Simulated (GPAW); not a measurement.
# Band structure of BiBrO

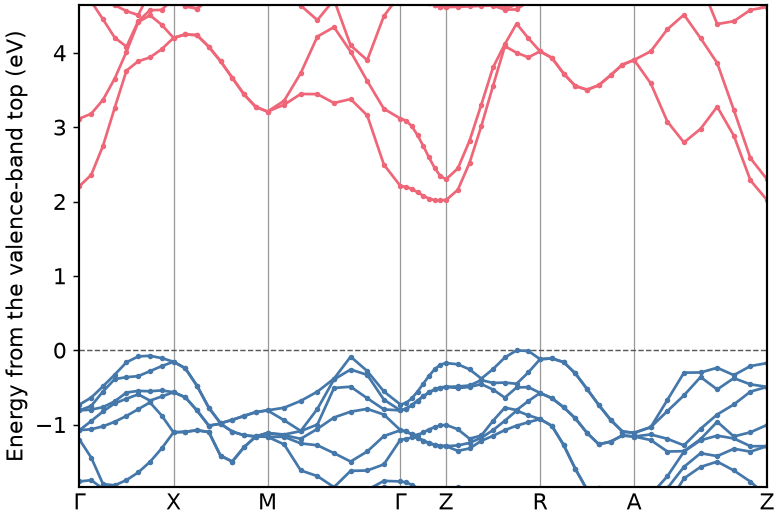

BiBrO, tetragonal, space group P4/nmm (No. 129), a = 3.916 Å and c = 8.077 Å. The plot shows bands calculated in GPAW with the LDA functional (a plane-wave cutoff of 600 eV). Dots are the computed points. Zero is the top of the valence band.

Along this path the valence-band top lies between R and Z (about 25 % of the way from R) and the conduction-band bottom between Z and Γ (about 13 % of the way from Z). That makes an indirect gap of 2.02 eV. Vertical transitions start at 2.19 eV, at Z. Gaps from LDA tend to fall short of measured ones, often by a third or more. No spin–orbit coupling is included, which for Bi changes the bands noticeably.

| point | highest filled (eV) | lowest empty (eV) | difference (eV) |
| --- | --- | --- | --- |
| Γ | −0.73 | 2.21 | 2.94 |
| X | −0.15 | 4.20 | 4.36 |
| M | −0.81 | 3.21 | 4.02 |
| Z | −0.17 | 2.02 | 2.19 |
| R | −0.12 | 4.02 | 4.14 |
| A | −1.11 | 3.91 | 5.02 |

Measured cost of this study's runs, whether or not they are used above (GPAW, LDA, BiBrO, 6 atoms, cutoff 600 eV), all on 8 MPI ranks of Intel Xeon Platinum 8488C (Sapphire Rapids), shared host:

| run | k-mesh | wall time |
| --- | --- | --- |
| SCF | 6×6×4 | 17 s |
| bands | – | 21 s |

Each time is that of one step. Some steps read the files of earlier runs, which need not all be listed here.
